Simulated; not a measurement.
**Where H_P puts its levels in the gap of BP (F-43m)**

Aim: at which Fermi levels does H_P in BP (F-43m) change its charge? The model is a cell of 54 host atoms with 1 P taken out and 1 H put in.

Main program and level: unnamed code; place-levels on r2SCAN runs: charge-transition levels and formation energies with image-charge correction and potential alignment at the atomic sites.

## Step 1: The structure

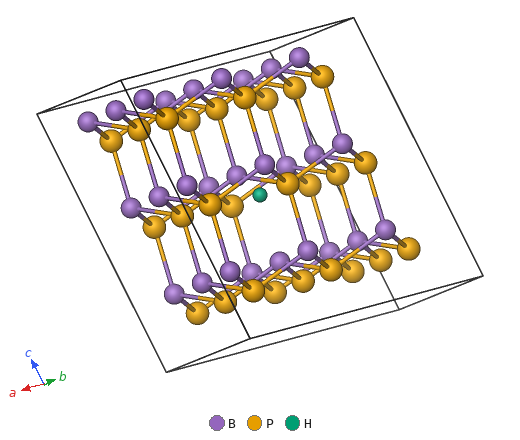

Start, viewed slightly off an axis; boron purple, phosphorus orange, hydrogen teal.

The cell holds 54 atoms: 27 B, 26 P and 1 H. Cell: a = 9.623 Å, b = 9.623 Å, c = 9.623 Å, α = 60.0°, β = 60.0°, γ = 60.0°. It derives from BP (space group F-43m). Nearest the centre at fractional (0.250, 0.583, 0.583): H10 at 0.00 Å, B35 at 1.96 Å, B17 at 1.96 Å, B29 at 1.96 Å, B33 at 1.96 Å, P16 at 3.21 Å, P22 at 3.21 Å, P6 at 3.21 Å.

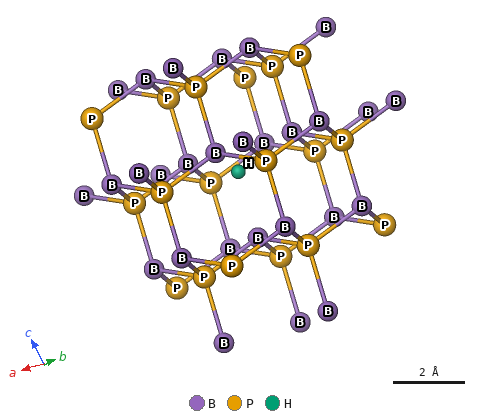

The atoms within 5 Å of the centre.

Coordinates:

```xyz
54
Lattice="0.0000 6.8048 6.8048 6.8048 0.0000 6.8048 6.8048 6.8048 0.0000" Properties=species:S:1:pos:R:3 pbc="T T T"
B     0.0000    0.0000    0.0000
P     3.4024    3.4024    3.4024
B     2.2683    2.2683    0.0000
P     5.6707    5.6707    3.4024
B     4.5365    4.5365    0.0000
P     7.9389    7.9389    3.4024
B     2.2683    0.0000    2.2683
P     5.6707    3.4024    5.6707
B     4.5365    2.2683    2.2683
H     7.9389    5.6707    5.6707
B     6.8048    4.5365    2.2683
P    10.2072    7.9389    5.6707
B     4.5365    0.0000    4.5365
P     7.9389    3.4024    7.9389
B     6.8048    2.2683    4.5365
P    10.2072    5.6707    7.9389
B     9.0731    4.5365    4.5365
P    12.4755    7.9389    7.9389
B     0.0000    2.2683    2.2683
P     3.4024    5.6707    5.6707
B     2.2683    4.5365    2.2683
P     5.6707    7.9389    5.6707
B     4.5365    6.8048    2.2683
P     7.9389   10.2072    5.6707
B     2.2683    2.2683    4.5365
P     5.6707    5.6707    7.9389
B     4.5365    4.5365    4.5365
P     7.9389    7.9389    7.9389
B     6.8048    6.8048    4.5365
P    10.2072   10.2072    7.9389
B     4.5365    2.2683    6.8048
P     7.9389    5.6707   10.2072
B     6.8048    4.5365    6.8048
P    10.2072    7.9389   10.2072
B     9.0731    6.8048    6.8048
P    12.4755   10.2072   10.2072
B     0.0000    4.5365    4.5365
P     3.4024    7.9389    7.9389
B     2.2683    6.8048    4.5365
P     5.6707   10.2072    7.9389
B     4.5365    9.0731    4.5365
P     7.9389   12.4755    7.9389
B     2.2683    4.5365    6.8048
P     5.6707    7.9389   10.2072
B     4.5365    6.8048    6.8048
P     7.9389   10.2072   10.2072
B     6.8048    9.0731    6.8048
P    10.2072   12.4755   10.2072
B     4.5365    4.5365    9.0731
P     7.9389    7.9389   12.4755
B     6.8048    6.8048    9.0731
P    10.2072   10.2072   12.4755
B     9.0731    9.0731    9.0731
P    12.4755   12.4755   12.4755
```

Screening for the image-charge correction: ε∞ = 9.31, ε0 = 9.42, computed on the host (DFPT, PBEsol, on the r2SCAN cell), and a cell off the functional's own equilibrium shifts the ionic part.

The cell's shortest repeat is 9.6 Å.

## Step 2: What was run first

A transition level is the Fermi level at which two charge states cost the same, so each charge needs its own total energy, at its own relaxed structure.

Random displacements of about 0.05 Å break the site symmetry at the start, so that the relaxation can reach a distorted minimum if there is one. Forces are taken on a 2×2×2 shifted mesh. The cell holds 1 electron more than the neutral one, with a uniform background that keeps it neutral on the whole. The electron count is odd, so at least one spin is unpaired; this run locks the moment at 1 μB.

The sampling was tested on the host first: at the k-points planned (1x1x1 shifted 0.25 0.25 0.25) its energy lies 0.152 eV an atom from the dense-mesh value, so the final energies take a denser sampling.

One of the inputs; charge, spin and start change from state to state.

qm1_M1.relax/input.yaml reads:

```yaml
crystal:
  lattice:
    - [0.0, 2.26826757, 2.26826757]
    - [2.26826757, 0.0, 2.26826757]
    - [2.26826757, 2.26826757, 0.0]
  atoms:
    - { symbol: B, position: [0.0, 0.0, 0.0] }
    - { symbol: P, position: [0.75, 0.75, 0.75] }
  supercell: [3, 3, 3]
  defects: [{ substitution: { at: 9, symbol: H } }]
total_charge: -1
basis:
  ecutwfc: 500
  xc_grid: 2
hamiltonian:
  xc: r2scan
kpoints:
  mp_grid: { grid: [2, 2, 2], shift: [0.5, 0.5, 0.5] }
magnetization:
  spin_polarized: true
  initial_magnetization: 1
  spin_locking: { lock_magnetization: hard }
scf:
  occupations: { method: fixed }
  max_iter: 100
output:
  forces: true
  charged_corrections: { epsilon: 9.31, static_epsilon: 9.42 }
relax:
  f_tol: 0.02
  max_steps: 80
  random_displacement: { amplitude: 0.05, seed: 3557 }
checkpoint:
  write: "../qm1_M1.relax.run"
  compress: false
  write_wavefunctions: true
  write_every: 100000
```

The run is started by

```
> dft run input.yaml --threads 4 --pin off --max-ram 7536MiB --backend cpu --events-out ev --progress --plain --runs-dir out
```

The run of this state that the levels use, under r2SCAN:

qm1_M1.point/input.yaml reads:

```yaml
crystal:
  checkpoint: "../qm1_M1.relax.run"
  host: checkpoint
total_charge: -1
basis:
  ecutwfc: 500
  xc_grid: 2
hamiltonian:
  xc: r2scan
kpoints:
  mp_grid: { grid: [2, 2, 2], shift: [0.5, 0.5, 0.5] }
magnetization:
  spin_polarized: true
  initial_magnetization: 1
  spin_locking: { lock_magnetization: hard }
scf:
  occupations: { method: fixed }
  max_iter: 100
output:
  forces: true
  eigenvalues: true
  charged_corrections:
    epsilon: 9.31
    static_epsilon: 9.42
    defect_position: [0.25, 0.583333, 0.583333]
  eigenstates: { localisation: true }
  populations: true
  efg: {}
checkpoint:
  read: "../qm1_M1.relax.run"
  write: "../qm1_M1.point.run"
  compress: false
  write_wavefunctions: false
  write_every: 100000
```

Relaxations under r2SCAN at a 2×2×2 shifted mesh; times on 4 threads of Arm Neoverse V2, shared host:

| charge | moment (μB) | occupations | outcome | steps | largest displacement against the far atoms (Å) | time |
| --- | --- | --- | --- | --- | --- | --- |
| −1 | 1 | fixed | converged | 11 | 0.83 | 7.7 min |
| 0 | 0 | fixed | converged | 10 | 0.85 | 2.9 min |
| +1 | 1 | fixed | converged | 9 | 0.77 | 7.3 min |
| +2 | 0 | fixed | converged | 9 | 0.74 | 2.5 min |
| +3 | 1 | fixed | timeout | 16 | - | 11 min |
| 0 | 2 | fixed | converged | 8 | 0.78 | 9.2 min |
| +2 | 2 | fixed | converged | 10 | 0.76 | 8.9 min |

Single points under r2SCAN at a 2×2×2 shifted mesh; times on 4 threads of Arm Neoverse V2, shared host:

| charge | moment (μB) | occupations | outcome | time |
| --- | --- | --- | --- | --- |
| −1 | 1 | fixed | converged | 44 s |
| 0 | 0 | fixed | converged | 21 s |
| +1 | 1 | fixed | converged | 44 s |
| +2 | 0 | fixed | converged | 19 s |
| 0 | 2 | fixed | converged | 49 s |
| +2 | 2 | fixed | converged | 48 s |

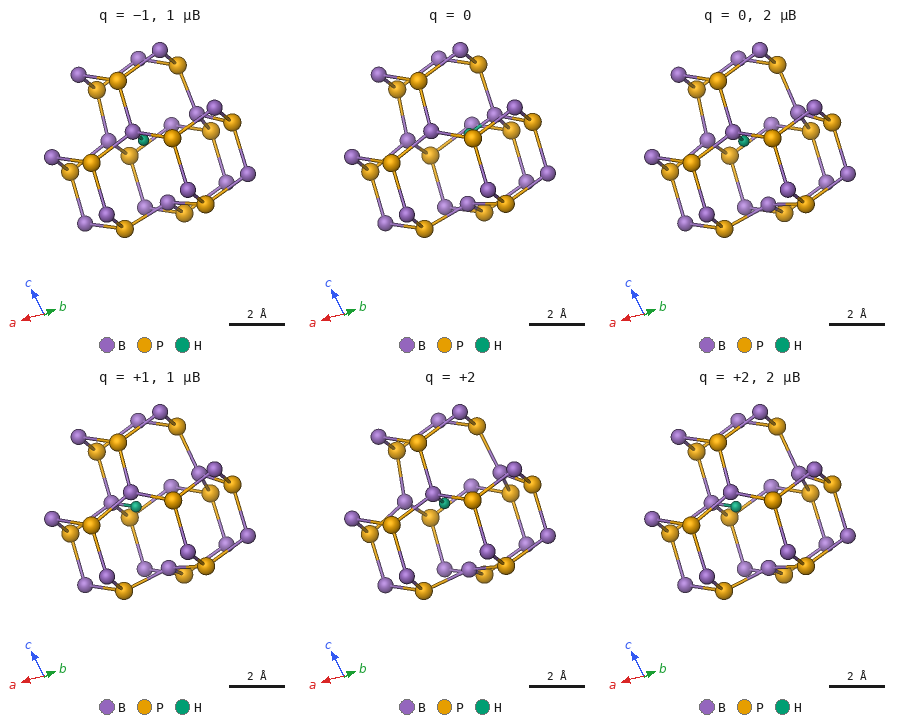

The structures near the centre after relaxation with r2SCAN, by charge. H lies hidden behind other atoms in this view.

Distances (Å) from H10 to the nearest atoms after relaxation with r2SCAN:

| charge | moment (μB) | 1. | 2. | 3. | 4. | 5. | 6. |
| --- | --- | --- | --- | --- | --- | --- | --- |
| −1 | 1 | B 1.19 | B 2.52 | B 2.52 | B 2.54 | P 2.56 | P 2.58 |
| 0 | 0 | B 1.19 | P 2.56 | P 2.57 | P 2.57 | B 2.57 | B 2.58 |
| 0 | 2 | B 1.21 | B 2.55 | B 2.57 | B 2.57 | P 2.60 | P 2.60 |
| +1 | 1 | B 1.22 | P 2.60 | B 2.61 | B 2.61 | P 2.61 | P 2.61 |
| +2 | 0 | B 1.25 | P 2.63 | P 2.63 | P 2.63 | B 2.65 | B 2.66 |
| +2 | 2 | B 1.22 | B 2.60 | B 2.60 | P 2.61 | B 2.61 | P 2.62 |

## Step 3: Placing the levels, r2SCAN

A charged cell interacts with its images and the background, and its potential has another zero than the host's. place-levels removes the first by a point-charge model, screened by the static dielectric constant since the ions have relaxed around the charge, and the second by comparing potentials at atoms far from the defect.

The host is a run of the defect-free crystal in the same cutoffs, grids and k-points, so that basis and sampling errors cancel in part in the differences. The host is run in a cell of 2 atoms on a matching mesh. Its band edges are searched through the zone by a band path, so the gap is smaller than, or equal to, that on the mesh. Chemical potentials are energies per atom of P (black phosphorus) and H (H2 molecule), run with the same functional and cutoff.

levels.point.yaml reads:

```yaml
host:
  run: host.point.run
states: [qm1_M1.point.run, q0.point.run, qp1_M1.point.run, qp2.point.run, q0_M2.point.run, qp2_M2.point.run]
geometry_from:
  qm1_M1.point.run: qm1_M1.relax.run
  q0.point.run: q0.relax.run
  qp1_M1.point.run: qp1_M1.relax.run
  qp2.point.run: qp2.relax.run
  q0_M2.point.run: q0_M2.relax.run
  qp2_M2.point.run: qp2_M2.relax.run
  host.point.run: host.relax.run
chemical_potentials:
  P:
    energy: -759.163824
    dataset: <sha256 of the dataset>
  H:
    energy: -15.945667
    dataset: "<sha256 of the dataset>"
epsilon: 9.31
static_epsilon: 9.42
vertical:
  - { from: qm1_M1.point.run, to: qm1_M1.point_neutral.run }
  - { from: qp1_M1.point.run, to: qp1_M1.point_neutral.run }
  - { from: qp2.point.run, to: qp2.point_neutral.run }
  - { from: qp2_M2.point.run, to: qp2_M2.point_neutral.run }
```

The run is started by

```
> dft place-levels levels.point.yaml -- --threads 4 --pin off --max-ram 7536MiB
```

Numbers of over 12 decimals in the logs are rounded to 6 here.

The log of the run:

```text
[... repeated set-up lines and file paths are left out, and long positions are rounded to six places ...]
(+2/+1) 0.274 eV beneath the valence edge (-0.446 eV without the band-filling correction), in the valence band
(+1/0) 0.323 eV above the valence edge, 1.086 eV under the conduction edge
(0/-1) 1.138 eV above the valence edge, 0.271 eV under the conduction edge
formation energy of charge +2: +4.745 eV with the Fermi level at the valence edge
formation energy of charge +1: +4.471 eV with the Fermi level at the valence edge
formation energy of charge 0: +4.794 eV with the Fermi level at the valence edge
formation energy of charge -1: +5.932 eV with the Fermi level at the valence edge
vertical -1 to 0: no energy, since no alignment is typed
  the change from vertical[0].from (qm1_M1.point.run) to vertical[0].to (qm1_M1.point_neutral.run): by its potential at epsilon 9.31 it stands at 0.275 0.609 0.633, with an rms radius of about 2.8 Å (1.7 1.7 1.4 Å across the planes of the cell's vectors); [...]
vertical +1 to 0: no energy, since no alignment is typed
  the change from vertical[1].from (qp1_M1.point.run) to vertical[1].to (qp1_M1.point_neutral.run): by its potential at epsilon 9.31 it stands at 0.271 0.656 0.604, with an rms radius of about 2.1 Å (1.4 0.8 1.4 Å across the planes of the cell's vectors); [...]
vertical +2 to 0: no energy, since no alignment is typed
  the change from vertical[2].from (qp2.point.run) to vertical[2].to (qp2.point_neutral.run): by its potential at epsilon 9.31 it stands at 0.276 0.610 0.610, with an rms radius of about 2.4 Å (1.4 1.4 1.4 Å across the planes of the cell's vectors); [...]
vertical +2 to 0: no energy, since no alignment is typed
  the change from vertical[3].from (qp2_M2.point.run) to vertical[3].to (qp2_M2.point_neutral.run): by its potential at epsilon 9.31 it stands at 0.265 0.646 0.599, with an rms radius of about 3.5 Å (2.1 1.9 2.1 Å across the planes of the cell's vectors); [...]
  edges by r2scan, gap 1.408 eV; the host is sampled to repeats of 19.25 Å
  the defect's cells are sampled to repeats of 19.25 Å, like sampling
  charge +2: -24020.9252 eV with its correction of +0.033 eV, at epsilon 9.42, aligned at sites: -0.4983 eV, mean over 19 atomic sites at or beyond 4.81 Å from the defect at [0.2500, 0.5833, 0.5833], with +0.000000 for the charge's moments and without [...]
  charge +1: -24012.1213 eV with its correction of -0.186 eV, at epsilon 9.42, aligned at sites: -0.4436 eV, mean over 19 atomic sites at or beyond 4.81 Å from the defect at [0.2500, 0.5833, 0.5833], with -0.000000 for the charge's moments and without [...]
  charge 0: +0.000 eV for its dipole among its images, +0.115 omitted
  charge -1: -23992.1617 eV with its correction of +0.582 eV, at epsilon 9.42, aligned at sites: -0.3244 eV, mean over 19 atomic sites at or beyond 4.81 Å from the defect at [0.2500, 0.5833, 0.5833], with +0.000000 for the charge's moments and without [...]
  charge +2: states[5] (qp2_M2.point.run) stands 0.596 eV higher, with a moment of 2.00 μB against 0.00
  charge 0: states[4] (q0_M2.point.run) stands 0.202 eV higher, with a moment of 2.00 μB against 0.00
  of states[3] (qp2.point.run): it parts from the run at its places by a charge that spreads by about 1.4 Å along one vector (1.4 Å or more is wide), by its potential at epsilon 9.31, taken for that of held ions (one typed too small widens it), where the cell [...]
  of states[2] (qp1_M1.point.run): its alignment with the host at atomic sites is doubtful: the mean over the far sites moves by -0.1765 eV from their farther parts to their nearer, more than 0.05 eV. [...]
  of states[1] (q0.point.run): its alignment with the host at atomic sites is doubtful: the mean over the far sites moves by -0.0629 eV from their farther parts to their nearer, more than 0.05 eV. [...]
  of states[0] (qm1_M1.point.run): it parts from the run at its places by a charge that spreads by about 1.7 Å along one vector (1.4 Å or more is wide), by its potential at epsilon 9.31, taken for that of held ions (one typed too small widens it), where the [...]
  of states[5] (qp2_M2.point.run): it parts from the run at its places by a charge that spreads by about 2.1 Å along one vector (1.4 Å or more is wide), by its potential at epsilon 9.31, taken for that of held ions (one typed too small widens it), where the [...]
  of states[4] (q0_M2.point.run): its moments are held at its close (magnetization.spin_locking), by a field of 0.192 eV a Bohr magneton, and its energy and levels are of the state that this holds: a run that lets them go can end lower; band_overlap_at_count; [...]
  of vertical[0].from (qm1_M1.point.run): stability_check_not_made; [...]
  of vertical[1].from (qp1_M1.point.run): stability_check_not_made
  of vertical[2].from (qp2.point.run): it parts from the run at its places by a charge that spreads by about 1.4 Å along one vector (1.4 Å or more is wide), by its potential at epsilon 9.31, taken for that of held ions (one typed too small widens it), where [...]
  of vertical[3].from (qp2_M2.point.run): its moments are held at its close (magnetization.spin_locking), by a field of 0.381 eV a Bohr magneton, and its energy and levels are of the state that this holds: a run that lets them go can end lower; [...]
```

Elapsed: 0.47 s, on 4 threads of Arm Neoverse V2, shared host.

Under r2SCAN the gap is 1.41 eV, (+2/+1) -0.27 (outside the gap) (with band filling), (+1/0) 0.32, (0/−1) 1.14 eV.

Levels between the charges placed, in eV above the valence top:

|  | gap (eV) | (+2/+1) | (+1/0) | (0/−1) |
| --- | --- | --- | --- | --- |
| r2SCAN | 1.41 | -0.27 | 0.32 | 1.14 |

Corrections by state:

| charge | moment (μB) | image terms and alignment (eV) | band filling (eV) | ε used | over the lowest of its charge, as the program ranks them, band filling apart (eV) |
| --- | --- | --- | --- | --- | --- |
| +2 | 0.0 | 0.033 | -0.172 | 9.42 | 0.000 |
| +1 | 1.0 | -0.186 | - | 9.42 | 0.000 |
| 0 | 0.0 | 0.000 | - | - | 0.000 |
| −1 | 1.0 | 0.582 | - | 9.42 | 0.000 |
| +2 | 2.0 | -0.108 | - | 9.42 | 0.596 |
| 0 | 2.0 | 0.000 | - | - | 0.202 |

The charged structures listed were also run neutral, and place-levels reads from each pair, by the potential or the spins, how wide the charge is by which they differ; that can be the carrier of either run.

| charge | rms radius (Å) | spread where it is widest against the cell (Å) | wide from (Å) | reading |
| --- | --- | --- | --- | --- |
| +2 | 2.4 | 1.39 | 1.36 | wide |
| +1 | 2.1 | 1.35 | 1.36 | narrow |
| −1 | 2.8 | 1.69 | 1.36 | wide |

The neutral runs of these pairs need not share the spin of the lowest neutral state, and very wide values only mean spread over the cell.

From the program's caveats on the states, each cut to its opening words:

- charge +2: it parts from the run at its places by a charge that spreads by about 1.4 Å along one vector (1.4 Å or more is wide), by its potential at epsilon 9.31, taken [...]
- charge +2: a band-filling correction moves a carrier to the host's band edge, which changes its energy by -0.172 eV
- charge +2: its alignment with the host at atomic sites is doubtful: the mean over the far sites moves by -0.2940 eV from their farther parts to their nearer, more than [...]
- charge +1 (1 μB): its alignment with the host at atomic sites is doubtful: the mean over the far sites moves by -0.1765 eV from their farther parts to their nearer, more than [...]
- charge +1 (1 μB), −1 (1 μB), +2 (2 μB), 0 (2 μB): flagged: stability check not made
- charge 0: its alignment with the host at atomic sites is doubtful: the mean over the far sites moves by -0.0629 eV from their farther parts to their nearer, more than [...]
- charge 0: the far atoms show a dipole or second moment of the defect's charge, for which the correction takes or leaves out 0.115 eV: further moments aren't read, and [...]
- charge −1 (1 μB): it parts from the run at its places by a charge that spreads by about 1.7 Å along one vector (1.4 Å or more is wide), by its potential at epsilon 9.31, taken [...]
- charge −1 (1 μB): its alignment with the host at atomic sites is doubtful: the mean over the far sites moves by +0.0868 eV from their farther parts to their nearer, more than [...]
- charge +2 (2 μB): it parts from the run at its places by a charge that spreads by about 2.1 Å along one vector (1.4 Å or more is wide), by its potential at epsilon 9.31, taken [...]
- charge +2 (2 μB): its alignment with the host at atomic sites is doubtful: the mean over the far sites moves by -0.0859 eV from their farther parts to their nearer, more than [...]
- charge +2 (2 μB): its moments are held at its close (magnetization.spin_locking), by a field of 0.381 eV a Bohr magneton, and its energy and levels are of the state that this [...]
- charge +2 (2 μB), 0 (2 μB): filled levels lie above empty ones at the fixed electron count
- charge 0 (2 μB): its moments are held at its close (magnetization.spin_locking), by a field of 0.192 eV a Bohr magneton, and its energy and levels are of the state that this [...]

The host's formation energy from the elements is -0.485 eV per atom; it sets how far the chemical potentials can move.

Limit set by the element alone; other compounds of these elements are not counted. Chemical potentials from the elements' reference states: B 0.00 eV, P -0.97 eV, H 0.00 eV. Formation energies (B-rich), with the Fermi level at the valence top and at the conduction bottom (gap 1.41 eV):

| charge | at valence top (eV) | at conduction bottom (eV) | correction included (eV) |
| --- | --- | --- | --- |
| +2 | 3.78 | 6.59 | -0.14 |
| +1 | 3.50 | 4.91 | -0.19 |
| 0 | 3.82 | 3.82 | 0.00 |
| −1 | 4.96 | 3.55 | 0.58 |

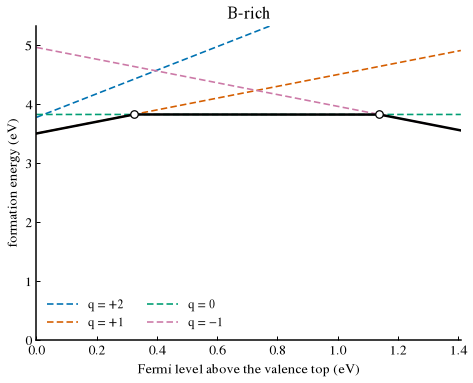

Formation energy against Fermi level; the thick line follows the lowest charge state and circles mark the transition levels.

[end of part 1 of 2]

[Logs are printed without paths, hosts, clocks, repeated set-up lines and the standing remarks that a program may print on its own settings, such as how far it seeks lower states.]

[Hosts, paths, dates, database ids (printed as entryN), source tags and the programs' standing remarks are cut or masked in the printed files.]

[Where a table of states has a column of steps, it counts the stored structures, which are thinned; the runs took as many ionic steps or more.]

[A defect's name tells the site on which it was built; relaxed atoms can leave that site.]

[For some hosts the program warned that the k-mesh of the response run may be too coarse for force constants and the static dielectric constant; such warnings are not shown here.]
